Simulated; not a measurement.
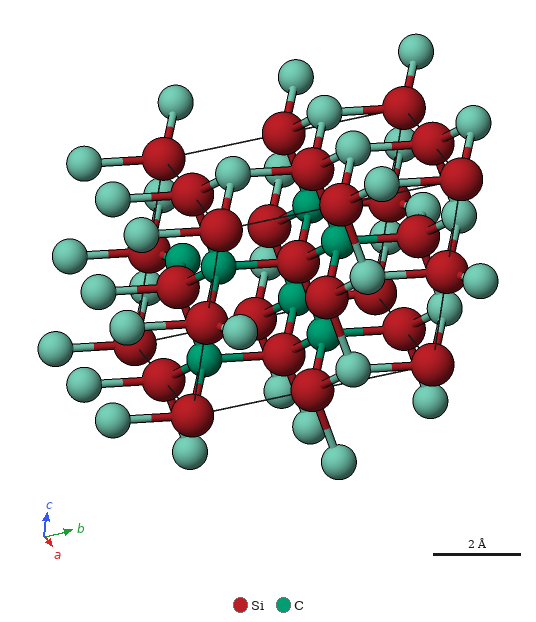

Figure 1. The structure (ball-and-stick view of the cell of the calculation, seen slightly off an axis; neighbours outside the cell are drawn fainter).

**Single-point calculation of Si₈C₇ (charge +4)**

Si₈C₇ (defect cell, 15 atoms in the cell, total charge +4), computed with DFT PBEsol, scalar-relativistic, plane waves, PAW, PAW set soft_1, no spin polarisation.

The structure derives from an entry of the Crystallography Open Database. Figures and captions count atoms from 1; the log counts them from 0 in places.

### Output
```
Warning: [file] the record states the generating functional pbe (its physics header spells it `PBE`), which answers neither for hamiltonian.xc's functional nor for the pbesol family's — results may be inconsistent (PPs are generated against a specific XC)
Warning: [file] the record states the generating functional pbe (its physics header spells it `PBE`), which answers neither for hamiltonian.xc's functional nor for the pbesol family's — results may be inconsistent (PPs are generated against a specific XC)
Engine: dft, x86_64-unknown-linux-gnu
Pseudopotentials: kind: paw
Pseudopotential: Si, paw, valence charge 4, recommended cutoff 420 eV (normal), [file]
Pseudopotential: C, paw, valence charge 4, recommended cutoff 420 eV (normal), [file]
Functional definition: PBEsol
  exchange = pbesol_x
  correlation = pbesol_c
Crystal: 15 atoms, lattice volume = 165.399 Å³
Basis set: ecut = 420 eV, 3287 PW (Γ), exchange–correlation on 90×90×90 points (8 copies of the dense FFT grid, shifted against one another)
Bands: 43, of which v1, the nominal top of the filled ones, is band 28 counted from 1 (27 counted from 0)
Symmetry: 1 space group operations
Space group: P1 (ITA 1), of the structure as read, at distance tolerance 5.5e-5 Å
k-points: 112 of 216 (time reversal used)
Non-local potential: Si, projectors of the file, l = 0: 2, l = 1: 2, l = 2: 1
Non-local potential: C, projectors of the file, l = 0: 2, l = 1: 2, l = 2: 1
PAW form: soft (Blöchl's): semilocal exchange-correlation on the pseudo side does not see the compensation charge
PAW frozen core: Si, regenerated for the run's functional, and the local potential with it (the file was generated under x = pbe(κ = 0.804, μ = 0.2195149727645171), c = pbe(β = 0.06672455060314922))
PAW frozen core: C, regenerated for the run's functional, and the local potential with it (the file was generated under x = pbe(κ = 0.804, μ = 0.2195149727645171), c = pbe(β = 0.06672455060314922))
PAW one-centre angular grid: Si, 110 points (default); XC on 64 Gauss nodes
PAW one-centre angular grid: C, 110 points (default); XC on 64 Gauss nodes
Initial density: superposition of atomic densities (chi_scale 0.1, normalization cell, long waves kept (reshape's long-wave potential 0.04 eV rms))
Initial wavefunctions: pseudopotential atomic-orbital guess
Functional: x = pbesol(κ = 0.804, μ = 0.12345679012345678), c = pbesol(β = 0.046)
SCF iter   1: F=—  HF=-6749.882356 eV  |F-HF|=—  |Δ(HF+E_count)|=         —  Δρ=1.90e-1  dr2=9.38e1  ethr=3.10e-3  ⟨swp⟩=5.7  Hψ=23068  notcnv=0  defer=484
preconditioner: auto → Resta (q_TF=auto, 2.278 Å⁻¹)  ε∞=4.2  [insulator: Δε(μ)=1.018 eV  Ē_g=12.000 eV  σ=0.050 eV  W_gap=1.00  n_scr=26 (ndim 8)  ℏωp=21.6 eV  f_vac=0.000  D(μ)=0.00/eV (n_scr^D=0)  ε∞_Penn≈4.2]
SCF iter   2: F=—  HF=-6725.232864 eV  |F-HF|=—  |Δ(HF+E_count)|=    2.46e1  Δρ=4.73e-2  dr2=3.60e0  ethr=3.10e-3  ⟨swp⟩=4.4  Hψ=12890  notcnv=0  defer=1126
preconditioner: auto → Kerker (q_TF=auto, 2.278 Å⁻¹)  [metal: Δε(μ)=0.007 eV  Ē_g=10.663 eV  σ=0.050 eV  W_gap=0.07  n_scr=26 (ndim 8)  ℏωp=21.6 eV  f_vac=0.000  D(μ)=7.27/eV (n_scr^D=58)]
SCF iter   3: F=—  HF=-6724.678253 eV  |F-HF|=—  |Δ(HF+E_count)|=   5.55e-1  Δρ=2.59e-2  dr2=1.12e0  ethr=3.10e-3  ⟨swp⟩=3.3  Hψ=6655  notcnv=0  defer=971
SCF iter   4: F=—  HF=-6724.477849 eV  |F-HF|=—  |Δ(HF+E_count)|=   2.00e-1  Δρ=4.60e-3  dr2=4.78e-2  ethr=2.00e-3  ⟨swp⟩=2.3  Hψ=5010  notcnv=0  defer=975
SCF iter   5: F=—  HF=-6724.477222 eV  |F-HF|=—  |Δ(HF+E_count)|=   6.27e-4  Δρ=8.44e-4  dr2=1.45e-3  ethr=8.54e-5  ⟨swp⟩=2.8  Hψ=7138  notcnv=0  defer=975
SCF iter   6: F=—  HF=-6724.477274 eV  |F-HF|=—  |Δ(HF+E_count)|=   5.24e-5  Δρ=1.70e-4  dr2=8.33e-5  ethr=2.59e-6  ⟨swp⟩=2.3  Hψ=6676  notcnv=0  defer=975
SCF iter   7: F=—  HF=-6724.477324 eV  |F-HF|=—  |Δ(HF+E_count)|=   4.91e-5  Δρ=3.55e-5  dr2=3.09e-6  ethr=1.49e-7  ⟨swp⟩=2.1  Hψ=7934  notcnv=0  defer=975
SCF iter   8: F=—  HF=-6724.477323 eV  |F-HF|=—  |Δ(HF+E_count)|=   1.15e-7  Δρ=8.89e-6  dr2=2.19e-7  ethr=5.51e-9  ⟨swp⟩=2.1  Hψ=7008  notcnv=0  defer=975
SCF iter   9: F=-6724.477323 eV  HF=-6724.477323 eV  |F-HF|=4.17e-9  |Δ(HF+E_count)|=   7.12e-9  Δρ=1.98e-6  dr2=1.18e-8  ethr=1.79e-10  ⟨swp⟩=20.9  Hψ=45749  notcnv=0
SCF 1 converged in 9 iterations: F = -6724.477323 eV  dr2 = 1.18e-8
  greatest PAW one-centre occupation: 0.727 electrons in one spin orbital (limit 2), on the C atom at site 8 (counted from 0), in its partial waves of l = 0
```

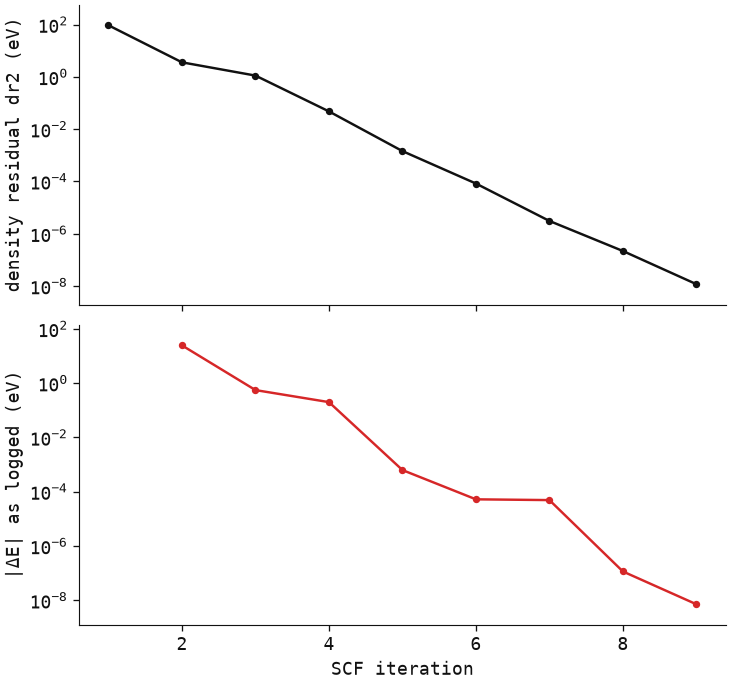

Figure 2. Convergence of the self-consistent field: density residual dr2 and size of the energy change against the SCF iteration. The residual falls at every step.

```
SCF converged after 9 iterations
Free energy (F): -6724.477323 eV
Harris-Foulkes:  -6724.477323 eV  (|F-HF|=4.17e-9)
Internal energy: -6724.467649 eV  (E = F + TS)
E sigma→0 (E₀):  -6724.472486 eV
Entropy (-TS):   -0.009674 eV (-0.645 meV/atom)
Fermi energy:    8.184488 eV
--- Per-component energies (eV) ---
  E_band       = 158.542347
  E_kinetic    = 898.373915
  E_local      = -803.575333  (includes V_loc(G=0)·N_el)
  E_nonlocal   = 337.944006
  E_hartree    = 268.486941
  E_xc         = -743.172386
  E_vxc        = -746.853036  (∫ρ·V_xc dr)
  E_paw        = -4651.405414  (= ΣΔE_a)
  E_vpaw       = -64.321966  (= ΣTr[D̂ρ^β])
  E_aug_tail   = 0.000379  (compensation charges beyond the density's cutoff)
  E_ewald      = -2031.519946
  E_core_change = 0.400189  (= ΣΔE_core)
  E_smearing   = -0.009674  (= −TS)
  E_closure    = -0.000000  (closes the sum)
  E_deformation_potential = 69.343854  (in the stress; not in F)
  Σ components = -6724.477323   (vs F -6724.477323, Δ=0.00e0)
--- Forces (eV/Å), atoms counted from 1 ---
  atom   1  Si     0.99338943    -1.23370831    -0.91810621
  atom   2  Si    -0.91297621    -0.77979580     0.34112521
  atom   3  Si     0.03866527     0.01707635     0.10141783
  atom   4  Si    -0.03818008     0.04275335     0.04903649
  atom   5  Si    -0.29651840    -0.29883329     1.12992182
  atom   6  Si   -18.34182582   -12.98614114    41.91976237
  atom   7  Si    -1.32675638     0.93191152    -0.95083409
  atom   8  Si    -0.74244964    -0.79886519     0.25142694
  atom   9  C     21.15694267    16.60760068   -42.45875158
  atom  10  C      0.01098406    -0.31578313    -0.77309094
  atom  11  C      0.64882415    -1.34615379     1.10025606
  atom  12  C     -0.33125422    -0.23588381    -1.07954177
  atom  13  C     -1.17409423     0.44896591     0.85464287
  atom  14  C      0.06845775     0.08785286     0.32042162
  atom  15  C      0.24676095    -0.14102333     0.11232985
  max |Σ_I F_I| component: 3.07e-5 eV/Å
--- Stress (GPa, compression-positive) ---
       22.873170       7.299853     -18.083351
        7.299856      17.763291     -12.387091
      -18.083356     -12.387087      59.154367
  P = ⅓ Tr σ = 33.2636 GPa (332.636 kbar)
--- Band table (eV; the first three rows and the last of 112) ---
  k-point 0: bands = ["-6.1316", "-3.2781", "-2.8931", "-2.7622", "-2.1230", "-1.6544", "-1.5098", "0.5968", "0.7542", "0.8349", "1.0500", "1.5058", "1.6489", "2.1205", "3.5621", "5.6403", "5.6644", "5.7697", "6.1937", "6.3009", "6.6301", "7.2747", "7.5980", "7.7890", "7.9312", "8.1815", "8.2849", "8.5564", "8.6618", "10.2050", "11.1251", "11.3587", "11.9299", "12.4982", "12.6977", "13.1158", "13.8764", "14.0787", "14.3323", "14.4496", "14.6873", "15.1394", "15.2599"]
  k-point 1: bands = ["-6.0062", "-3.5292", "-2.8600", "-2.7936", "-2.3092", "-1.7945", "-1.7060", "0.6615", "0.9759", "1.0335", "1.4281", "1.6847", "1.9807", "2.3131", "4.0163", "5.2191", "5.4570", "5.7902", "5.8706", "6.2456", "6.3477", "7.2327", "7.3337", "7.5525", "7.8006", "7.9021", "8.1648", "8.2070", "8.4902", "10.3477", "11.4295", "11.5625", "11.7961", "12.3200", "12.4317", "13.3079", "14.0965", "14.3429", "14.5103", "14.6875", "14.9369", "15.4096", "15.5149"]
  k-point 2: bands = ["-5.6432", "-4.2107", "-2.8215", "-2.7213", "-2.4389", "-2.1215", "-2.0633", "0.5483", "1.4751", "1.5608", "1.8491", "2.5626", "2.6247", "2.9950", "4.5001", "4.6071", "4.7633", "5.5477", "5.9070", "5.9901", "6.2977", "6.4857", "6.5335", "7.1251", "7.2631", "7.6286", "7.7627", "8.1809", "8.2756", "9.8280", "11.3085", "11.6686", "12.0567", "12.4312", "12.4765", "13.4935", "13.8400", "14.3325", "14.6844", "15.1295", "15.7055", "15.8364", "15.9917"]
  k-point 111: bands = ["-5.2201", "-4.7494", "-2.9778", "-2.5317", "-2.4401", "-2.3409", "-2.2811", "0.6855", "1.9784", "2.1412", "2.2050", "2.5820", "2.9858", "3.1362", "4.5123", "4.6937", "4.7466", "4.9932", "5.1145", "5.1810", "6.3402", "6.5229", "6.6993", "7.0838", "7.3640", "7.5082", "7.5501", "7.7101", "8.2148", "9.5254", "10.9537", "11.7084", "12.4539", "12.9941", "13.1943", "13.3327", "13.3469", "14.0342", "14.3923", "15.2322", "15.8819", "16.2793", "16.9491"]
```

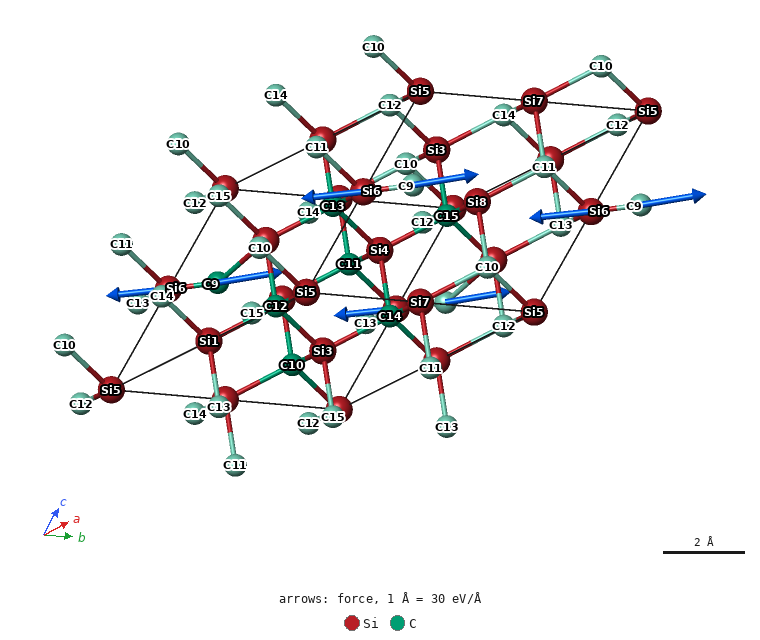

Figure 3. Forces on the atoms as blue arrows (ball-and-stick view of the cell of the calculation, seen at an oblique angle; neighbours outside the cell are drawn fainter; atoms are numbered from 1 in the order of the input); the smallest are left out. The largest act on C9 (50.26 eV/Å); Si6 (47.56 eV/Å). The geometry is not a stationary point of this energy.

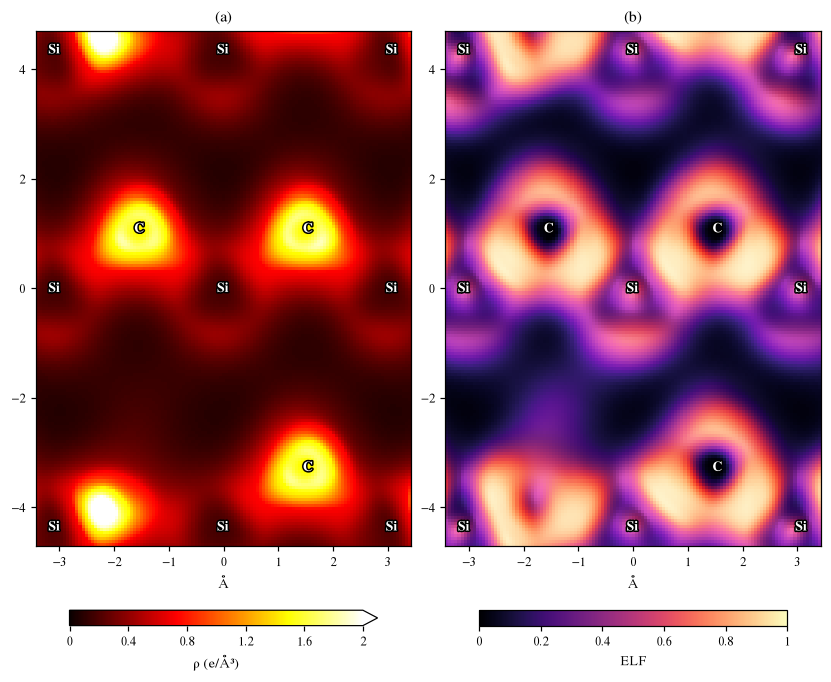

Figure 4. (a) valence pseudo-density; (b) electron localisation function on the (011̄) plane of the calculation cell. Away from the nuclei the density in this plane falls to 0.05 e/Å³ at its lowest. Core electrons are frozen (PAW), so the fields are smoothed inside the atomic spheres.

This output came from the following input.

### The input
```yaml
crystal:
  lattice:
    - [4.3568001662, 0.0, -4.3568001662]
    - [0.0, 4.3568001662, -4.3568001662]
    - [4.3568001662, 4.3568001662, 0.0]
  atoms:
    - { symbol: Si, position: [0.5, 0.0, 0.0] }
    - { symbol: Si, position: [0.5, 0.0, 0.5] }
    - { symbol: Si, position: [0.5, 0.5, 0.0] }
    - { symbol: Si, position: [0.5, 0.5, 0.5] }
    - { symbol: Si, position: [1.0, 0.0, 0.0] }
    - { symbol: Si, position: [1.0, 0.0, 0.5] }
    - { symbol: Si, position: [1.0, 0.5, 0.0] }
    - { symbol: Si, position: [1.0, 0.5, 0.5] }
    - { symbol: C, position: [0.1412299567, 0.1087700433, 0.475] }
    - { symbol: C, position: [0.125, 0.625, 0.125] }
    - { symbol: C, position: [0.125, 0.625, 0.625] }
    - { symbol: C, position: [0.625, 0.125, 0.125] }
    - { symbol: C, position: [0.625, 0.125, 0.625] }
    - { symbol: C, position: [0.625, 0.625, 0.125] }
    - { symbol: C, position: [0.625, 0.625, 0.625] }
total_charge: 4
basis:
  ecutwfc: 420
kpoints:
  mp_grid: { grid: [6, 6, 6] }
hamiltonian:
  xc: pbesol
  pseudopotentials: { kind: paw, paw: { folder: soft_1 } }
scf:
  occupations: { method: gaussian, width: 0.05 }
output:
  forces: true
  stress: true
  eigenvalues: true
  write_density: true
  write_potential: true
  elf: true
  volumetric_format: npy
```

Run as:
```bash
dft run input.yaml --threads 4 --pin off --max-ram 8192MiB --backend cpu --events-out ev --progress --plain --runs-dir out
```

### Key numbers

```json
{"quantity": "outcome", "value": "converged"}
{"quantity": "electrons treated", "value": "56"}
{"quantity": "free energy", "value": "−6724.4773 eV"}
{"quantity": "Fermi energy", "value": "8.184 eV"}
{"quantity": "gap on the k-point mesh", "value": "none (metallic)"}
{"quantity": "pressure", "value": "33.26 GPa"}
{"quantity": "largest force (length of the vector)", "value": "50.261 eV/Å"}
{"quantity": "hardware", "value": "4 threads of Intel Xeon (Sapphire Rapids), 32 GiB of memory available, shared host"}
{"quantity": "wall time", "value": "19 s (CPU time 75 s)"}
{"quantity": "peak memory", "value": "0.95 GiB"}
```

### Notes

The program warns: the PAW datasets were made with another functional.
